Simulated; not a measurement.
**RuNH (singlet): PBE, r2SCAN, B97M-V, PBE0, B3LYP, BHLYP over vertical spin and charge gaps and displaced geometries, def2-SVP**

How well do these functionals follow the top wave-function level for RuNH (singlet) over vertical spin and charge gaps and displaced geometries?

Computed with an electronic-structure code, Gaussian basis. Level: def2-SVP, all electrons in the functionals.

To be run: PBE, r2SCAN, B97M-V, PBE0, B3LYP, BHLYP, at charge 0, singlet; charge 0, triplet; charge 1, doublet; displaced geometry v1; displaced geometry v2 (not every functional at every point).

11 further runs of the same task are left out: 5 that didn't finish, 6 set aside as unsound or not needed.

## (1) The system

The geometry is a PBE0/def2-TZVP stationary point (not a proven minimum). No spin-orbit coupling is included. Elements past krypton take def2 core potentials.

3 atoms, charge 0, spin multiplicity 1.

Atoms are counted from 1 here; the program's logs count them from 0.

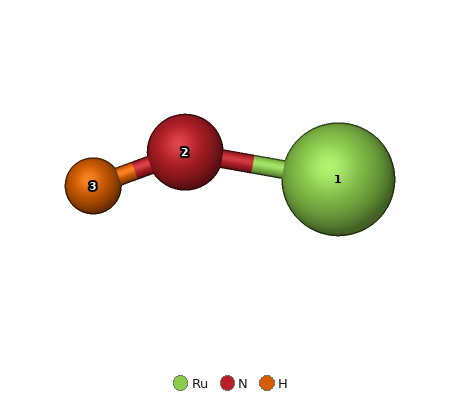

The structure; ruthenium green, nitrogen red, hydrogen orange; atoms are numbered from 1 in the order of the file.

No dispersion term is added; B97M-V holds VV10 nonlocal correlation. B3LYP takes the VWN-RPA correlation.

The geometry shown and the zero of energy belong to the point charge 0, singlet. The yardstick, UCCSD(T), and other wave-function levels (R restricted, U unrestricted, valence and pair active spaces) come from earlier runs.

## (2) PBE, charge 0, singlet

in.yaml reads:

```yaml
crystal:
  periodic: [false, false, false]
  atoms:
    - {symbol: Ru, position_ang: [0.000000, -0.096028, 1.397129]}
    - {symbol: N, position_ang: [0.000000, -0.186431, -0.239279]}
    - {symbol: H, position_ang: [0.000000, 0.282460, -1.157849]}
basis:
  gaussian: {orbitals: def2-SVP}
magnetization: {spin_polarized: true, initial_magnetization: 0}
hamiltonian: {xc: {name: PBE}}
output: {orbitals: {seedname: orbitals}}
```

Run with:

```
> dft run in.yaml --threads 1 --pin off --events-out ev --progress --plain --max-ram 2393MiB
```

The program printed (excerpt; [...] marks lines left out):

```text
Functional definition: PBE
  name "PBE"
  cite "Perdew, Burke & Ernzerhof, Phys. Rev. Lett. 77, 3865 (1996) doi:10.1103/PhysRevLett.77.3865"
  parent pbe
[...]
529 factors; their error is unknown
[...]
mean field -4082.72023693 eV, -150.0372013399 hartree, gradient 7.7e-6 eV, S^2 0.677172; 14 other end points of the search recorded, 0 dependent functions left out
reference -4082.72027224 eV, -150.0372026376 hartree; 12, 12 occupied and 38, 38 virtual orbitals, 529 factors
Total energy: -4082.72027224 eV, -150.0372026376 hartree
```

Run time: 70 s. Hardware: 1 thread of AMD EPYC, shared host.

From the report: ⟨S²⟩ of the determinant 0.677 (pure singlet: 0.00). The determinant is far from a pure spin state, so its energy mixes those of several spin states (harmless only where they are near-degenerate, as at dissociation).

## (3) PBE, charge 0, triplet

in.yaml, as its differences from that of step 2:

```diff
@@ -8,3 +8,3 @@
   gaussian: {orbitals: def2-SVP}
-magnetization: {spin_polarized: true, initial_magnetization: 0}
+magnetization: {spin_polarized: true, initial_magnetization: 2}
 hamiltonian: {xc: {name: PBE}}
```

The command is unchanged.

The program printed (excerpt; [...] marks lines left out):

```text
Functional definition: PBE
  name "PBE"
  cite "Perdew, Burke & Ernzerhof, Phys. Rev. Lett. 77, 3865 (1996) doi:10.1103/PhysRevLett.77.3865"
  parent pbe
[...]
529 factors; their error is unknown
[...]
mean field -4082.72091374 eV, -150.0372262122 hartree, gradient 1.2e-6 eV, S^2 2.038895; 12 other end points of the search recorded, 0 dependent functions left out
reference -4082.72094984 eV, -150.0372275391 hartree; 13, 11 occupied and 37, 39 virtual orbitals, 529 factors
Total energy: -4082.72094984 eV, -150.0372275391 hartree
```

Wall time 32 s (1 thread of AMD EPYC, shared host).

From the report: ⟨S²⟩ of the determinant 2.039 (pure triplet: 2.00).

From charge 0, singlet: -0.1 kJ/mol.

## (4) PBE, charge 1, doublet

in.yaml, as its differences from that of step 3:

```diff
@@ -8,3 +8,4 @@
   gaussian: {orbitals: def2-SVP}
-magnetization: {spin_polarized: true, initial_magnetization: 2}
+total_charge: 1
+magnetization: {spin_polarized: true, initial_magnetization: 1}
 hamiltonian: {xc: {name: PBE}}
```

Same command.

The program printed (excerpt; [...] marks lines left out):

```text
Functional definition: PBE
  name "PBE"
  cite "Perdew, Burke & Ernzerhof, Phys. Rev. Lett. 77, 3865 (1996) doi:10.1103/PhysRevLett.77.3865"
  parent pbe
[...]
529 factors; their error is unknown
[...]
mean field -4075.22537225 eV, -149.7617701433 hartree, gradient 3.7e-6 eV, S^2 1.016695; 10 other end points of the search recorded, 0 dependent functions left out
reference -4075.22541942 eV, -149.7617718767 hartree; 12, 11 occupied and 38, 39 virtual orbitals, 529 factors
Total energy: -4075.22541942 eV, -149.7617718767 hartree
```

Wall time 30 s (1 thread of AMD EPYC, shared host).

From the report: ⟨S²⟩ of the determinant 1.017 (pure doublet: 0.75).

From charge 0, singlet: +723.1 kJ/mol.

## (5) PBE, displaced geometry v1

in.yaml reads:

```yaml
crystal:
  periodic: [false, false, false]
  atoms:
    - {symbol: Ru, position_ang: [-0.015433, -0.105037, 1.418768]}
    - {symbol: N, position_ang: [-0.016266, -0.211582, -0.228793]}
    - {symbol: H, position_ang: [0.031698, 0.316619, -1.189976]}
basis:
  gaussian: {orbitals: def2-SVP}
magnetization: {spin_polarized: true, initial_magnetization: 0}
hamiltonian: {xc: {name: PBE}}
output: {orbitals: {seedname: orbitals}}
```

Same command.

The program printed (excerpt; [...] marks lines left out):

```text
Functional definition: PBE
  name "PBE"
  cite "Perdew, Burke & Ernzerhof, Phys. Rev. Lett. 77, 3865 (1996) doi:10.1103/PhysRevLett.77.3865"
  parent pbe
[...]
529 factors; their error is unknown
[...]
mean field -4082.70082011 eV, -150.0364877849 hartree, gradient 6.8e-6 eV, S^2 0.696177; 14 other end points of the search recorded, 0 dependent functions left out
reference -4082.70085559 eV, -150.0364890888 hartree; 12, 12 occupied and 38, 38 virtual orbitals, 529 factors
Total energy: -4082.70085559 eV, -150.0364890888 hartree
```

Wall time 70 s (1 thread of AMD EPYC, shared host).

From the report: ⟨S²⟩ of the determinant 0.696 (pure singlet: 0.00). The determinant is far from a pure spin state, so its energy mixes those of several spin states (harmless only where they are near-degenerate, as at dissociation).

From charge 0, singlet: +1.9 kJ/mol.

## (6) PBE, displaced geometry v2

in.yaml reads:

```yaml
crystal:
  periodic: [false, false, false]
  atoms:
    - {symbol: Ru, position_ang: [0.084376, -0.090803, 1.392126]}
    - {symbol: N, position_ang: [-0.080498, -0.172832, -0.232688]}
    - {symbol: H, position_ang: [-0.003878, 0.263635, -1.159438]}
basis:
  gaussian: {orbitals: def2-SVP}
magnetization: {spin_polarized: true, initial_magnetization: 0}
hamiltonian: {xc: {name: PBE}}
output: {orbitals: {seedname: orbitals}}
```

Launched as before.

The program printed (excerpt; [...] marks lines left out):

```text
Functional definition: PBE
  name "PBE"
  cite "Perdew, Burke & Ernzerhof, Phys. Rev. Lett. 77, 3865 (1996) doi:10.1103/PhysRevLett.77.3865"
  parent pbe
[...]
529 factors; their error is unknown
[...]
mean field -4082.71176437 eV, -150.0368899792 hartree, gradient 3.4e-6 eV, S^2 0.667100; 14 other end points of the search recorded, 0 dependent functions left out
reference -4082.71179968 eV, -150.0368912767 hartree; 12, 12 occupied and 38, 38 virtual orbitals, 529 factors
Total energy: -4082.71179968 eV, -150.0368912767 hartree
```

It took 71 s on 1 thread of AMD EPYC, shared host.

From the report: ⟨S²⟩ of the determinant 0.667 (pure singlet: 0.00). The determinant is far from a pure spin state, so its energy mixes those of several spin states (harmless only where they are near-degenerate, as at dissociation).

From charge 0, singlet: +0.8 kJ/mol.

## (7) r2SCAN, charge 0, singlet

in.yaml reads:

```yaml
crystal:
  periodic: [false, false, false]
  atoms:
    - {symbol: Ru, position_ang: [0.000000, -0.096028, 1.397129]}
    - {symbol: N, position_ang: [0.000000, -0.186431, -0.239279]}
    - {symbol: H, position_ang: [0.000000, 0.282460, -1.157849]}
basis:
  gaussian: {orbitals: def2-SVP}
magnetization: {spin_polarized: true, initial_magnetization: 0}
hamiltonian: {xc: {name: r2SCAN}}
```

Same command.

The program printed (excerpt; [...] marks lines left out):

```text
Functional definition: r2SCAN
  name "r2SCAN"
  cite "Furness, Kaplan, Ning, Perdew & Sun, J. Phys. Chem. Lett. 11, 8208 (2020) doi:10.1021/acs.jpclett.0c02405"
  cite "Furness, Kaplan, Ning, Perdew & Sun, J. Phys. Chem. Lett. 11, 9248 (2020) doi:10.1021/acs.jpclett.0c03077"
  parent r2scan
[...]
529 factors; their error is unknown
[...]
mean field -4083.63988415 eV, -150.0709977521 hartree, gradient 3.0e-6 eV, S^2 0.943841; 17 other end points of the search recorded, 0 dependent functions left out
reference -4083.63990479 eV, -150.0709985105 hartree; 12, 12 occupied and 38, 38 virtual orbitals, 529 factors
Total energy: -4083.63990479 eV, -150.0709985105 hartree
```

Wall time 5.5 min (1 thread of AMD EPYC, shared host).

From the report: ⟨S²⟩ of the determinant 0.944 (pure singlet: 0.00). The determinant is far from a pure spin state, so its energy mixes those of several spin states (harmless only where they are near-degenerate, as at dissociation).

## (8) r2SCAN, charge 0, triplet

in.yaml, as its differences from that of step 7:

```diff
@@ -8,3 +8,4 @@
   gaussian: {orbitals: def2-SVP}
-magnetization: {spin_polarized: true, initial_magnetization: 0}
+magnetization: {spin_polarized: true, initial_magnetization: 2}
 hamiltonian: {xc: {name: r2SCAN}}
+output: {forces: true}
```

Launched as before.

The program printed:

```text
Functional definition: r2SCAN
  name "r2SCAN"
  cite "Furness, Kaplan, Ning, Perdew & Sun, J. Phys. Chem. Lett. 11, 8208 (2020) doi:10.1021/acs.jpclett.0c02405"
  cite "Furness, Kaplan, Ning, Perdew & Sun, J. Phys. Chem. Lett. 11, 9248 (2020) doi:10.1021/acs.jpclett.0c03077"
  parent r2scan
  parameter k0 = 0.174
  parameter k1 = 0.065
  parameter a1 = 4.9479
  exchange = r2scan_x(k0 = k0, k1 = k1, a1 = a1)
  correlation = r2scan_c
529 factors; their error is unknown
mean field evaluation 1: about -4075.2336 eV, gradient 4.0e1 eV
mean field evaluation 2: about -4030.3474 eV, gradient 9.8e1 eV
mean field evaluation 4: about -4080.0627 eV, gradient 2.8e1 eV
mean field evaluation 8: about -4083.6673 eV, gradient 3.8e-1 eV
mean field evaluation 16: about -4083.6519 eV, gradient 8.3e-3 eV
mean field evaluation 32: about -4083.7612 eV, gradient 4.1e-2 eV
mean field evaluation 64: about -4083.4996 eV, gradient 5.9e-2 eV
mean field evaluation 96: about -4083.5062 eV, gradient 3.1e-1 eV
mean field evaluation 128: about -4083.7593 eV, gradient 2.7e-5 eV
mean field evaluation 160: about -4083.5526 eV, gradient 9.2e-1 eV
mean field evaluation 192: about -4083.1816 eV, gradient 6.3e-1 eV
mean field -4083.76121932 eV, -150.0754567371 hartree, gradient 9.6e-6 eV, S^2 2.212736; 9 other end points of the search recorded, 0 dependent functions left out
the calculation of the forces begins
reference -4083.76124034 eV, -150.0754575096 hartree; 13, 11 occupied and 37, 39 virtual orbitals, 529 factors
Total energy: -4083.76124034 eV, -150.0754575096 hartree
Atom 0 at     0.000000    -0.096028     1.397129 Å, force    -0.000000     0.377399     2.742331 eV/Å
Atom 1 at     0.000000    -0.186431    -0.239279 Å, force     0.000000    -0.744813    -2.810937 eV/Å
Atom 2 at     0.000000     0.282460    -1.157849 Å, force    -0.000000     0.367414     0.068605 eV/Å
Dipole moment:     0.014309     0.094276     0.116567 e Å
```

Run time: 95 s. Hardware: 1 thread of AMD EPYC, shared host.

From the report: ⟨S²⟩ of the determinant 2.213 (pure triplet: 2.00).

From charge 0, singlet: -11.7 kJ/mol.

## (9) r2SCAN, charge 1, doublet

in.yaml, as its differences from that of step 8:

```diff
@@ -8,4 +8,4 @@
   gaussian: {orbitals: def2-SVP}
-magnetization: {spin_polarized: true, initial_magnetization: 2}
+total_charge: 1
+magnetization: {spin_polarized: true, initial_magnetization: 1}
 hamiltonian: {xc: {name: r2SCAN}}
-output: {forces: true}
```

Launched as before.

The program printed (excerpt; [...] marks lines left out):

```text
Functional definition: r2SCAN
  name "r2SCAN"
  cite "Furness, Kaplan, Ning, Perdew & Sun, J. Phys. Chem. Lett. 11, 8208 (2020) doi:10.1021/acs.jpclett.0c02405"
  cite "Furness, Kaplan, Ning, Perdew & Sun, J. Phys. Chem. Lett. 11, 9248 (2020) doi:10.1021/acs.jpclett.0c03077"
  parent r2scan
[...]
529 factors; their error is unknown
[...]
mean field -4076.09919050 eV, -149.7938823714 hartree, gradient 6.8e-6 eV, S^2 1.306387; 20 other end points of the search recorded, 0 dependent functions left out
reference -4076.09920994 eV, -149.7938830861 hartree; 12, 11 occupied and 38, 39 virtual orbitals, 529 factors
Total energy: -4076.09920994 eV, -149.7938830861 hartree
```

Run time: 2.4 min. Hardware: 1 thread of AMD EPYC, shared host.

From the report: ⟨S²⟩ of the determinant 1.306 (pure doublet: 0.75). The determinant is far from a pure spin state, so its energy mixes those of several spin states (harmless only where they are near-degenerate, as at dissociation).

From charge 0, singlet: +727.6 kJ/mol.

## (10) r2SCAN, displaced geometry v1

in.yaml reads:

```yaml
crystal:
  periodic: [false, false, false]
  atoms:
    - {symbol: Ru, position_ang: [-0.015433, -0.105037, 1.418768]}
    - {symbol: N, position_ang: [-0.016266, -0.211582, -0.228793]}
    - {symbol: H, position_ang: [0.031698, 0.316619, -1.189976]}
basis:
  gaussian: {orbitals: def2-SVP}
magnetization: {spin_polarized: true, initial_magnetization: 0}
hamiltonian: {xc: {name: r2SCAN}}
output: {forces: true}
```

The command is unchanged.

The program printed:

```text
Functional definition: r2SCAN
  name "r2SCAN"
  cite "Furness, Kaplan, Ning, Perdew & Sun, J. Phys. Chem. Lett. 11, 8208 (2020) doi:10.1021/acs.jpclett.0c02405"
  cite "Furness, Kaplan, Ning, Perdew & Sun, J. Phys. Chem. Lett. 11, 9248 (2020) doi:10.1021/acs.jpclett.0c03077"
  parent r2scan
  parameter k0 = 0.174
  parameter k1 = 0.065
  parameter a1 = 4.9479
  exchange = r2scan_x(k0 = k0, k1 = k1, a1 = a1)
  correlation = r2scan_c
529 factors; their error is unknown
mean field evaluation 1: about -4076.4001 eV, gradient 3.7e1 eV
mean field evaluation 2: about -4032.3660 eV, gradient 9.2e1 eV
mean field evaluation 4: about -4082.2274 eV, gradient 1.4e1 eV
mean field evaluation 8: about -4083.2936 eV, gradient 2.2e-1 eV
mean field evaluation 16: about -4083.2773 eV, gradient 4.0e-4 eV
mean field evaluation 32: about -4083.3231 eV, gradient 9.7e-1 eV
mean field evaluation 64: about -4083.5928 eV, gradient 3.3e-2 eV
mean field evaluation 96: about -4083.5917 eV, gradient 3.7e-2 eV
mean field evaluation 128: about -4083.5928 eV, gradient 9.0e-4 eV
mean field evaluation 160: about -4083.5384 eV, gradient 6.2e-2 eV
mean field evaluation 192: about -4083.0734 eV, gradient 6.9e-1 eV
mean field evaluation 224: about -4079.3284 eV, gradient 2.0e1 eV
mean field evaluation 256: about -4083.5926 eV, gradient 1.3e-2 eV
mean field evaluation 288: about -4081.0101 eV, gradient 1.3e0 eV
mean field evaluation 320: about -4083.5419 eV, gradient 4.6e-1 eV
mean field evaluation 352: about -4083.5088 eV, gradient 1.4e0 eV
mean field -4083.59286572 eV, -150.0692698564 hartree, gradient 2.5e-10 eV, S^2 0.958332; 14 other end points of the search recorded, 0 dependent functions left out
the calculation of the forces begins
reference -4083.59288624 eV, -150.0692706108 hartree; 12, 12 occupied and 38, 38 virtual orbitals, 529 factors
Total energy: -4083.59288624 eV, -150.0692706108 hartree
Atom 0 at    -0.015433    -0.105037     1.418768 Å, force     0.000487     0.066705     1.038722 eV/Å
Atom 1 at    -0.016266    -0.211582    -0.228793 Å, force     0.082179     0.843725    -2.694000 eV/Å
Atom 2 at     0.031698     0.316619    -1.189976 Å, force    -0.082666    -0.910430     1.655277 eV/Å
Dipole moment:     0.021344     0.274154     0.240730 e Å
```

Run time: 4 min. Hardware: 1 thread of AMD EPYC, shared host.

From the report: ⟨S²⟩ of the determinant 0.958 (pure singlet: 0.00). The determinant is far from a pure spin state, so its energy mixes those of several spin states (harmless only where they are near-degenerate, as at dissociation).

From charge 0, singlet: +4.5 kJ/mol.

## (11) r2SCAN, displaced geometry v2

in.yaml reads:

```yaml
crystal:
  periodic: [false, false, false]
  atoms:
    - {symbol: Ru, position_ang: [0.084376, -0.090803, 1.392126]}
    - {symbol: N, position_ang: [-0.080498, -0.172832, -0.232688]}
    - {symbol: H, position_ang: [-0.003878, 0.263635, -1.159438]}
basis:
  gaussian: {orbitals: def2-SVP}
magnetization: {spin_polarized: true, initial_magnetization: 0}
hamiltonian: {xc: {name: r2SCAN}}
```

Launched as before.

The program printed (excerpt; [...] marks lines left out):

```text
Functional definition: r2SCAN
  name "r2SCAN"
  cite "Furness, Kaplan, Ning, Perdew & Sun, J. Phys. Chem. Lett. 11, 8208 (2020) doi:10.1021/acs.jpclett.0c02405"
  cite "Furness, Kaplan, Ning, Perdew & Sun, J. Phys. Chem. Lett. 11, 9248 (2020) doi:10.1021/acs.jpclett.0c03077"
  parent r2scan
[...]
529 factors; their error is unknown
[...]
mean field -4083.63259425 eV, -150.0707298531 hartree, gradient 3.0e-6 eV, S^2 0.936306; 17 other end points of the search recorded, 0 dependent functions left out
reference -4083.63261489 eV, -150.0707306115 hartree; 12, 12 occupied and 38, 38 virtual orbitals, 529 factors
Total energy: -4083.63261489 eV, -150.0707306115 hartree
```

Run time: 6.1 min. Hardware: 1 thread of AMD EPYC, shared host.

From the report: ⟨S²⟩ of the determinant 0.936 (pure singlet: 0.00). The determinant is far from a pure spin state, so its energy mixes those of several spin states (harmless only where they are near-degenerate, as at dissociation).

From charge 0, singlet: +0.7 kJ/mol.

(Continued in part 2 of 3.)
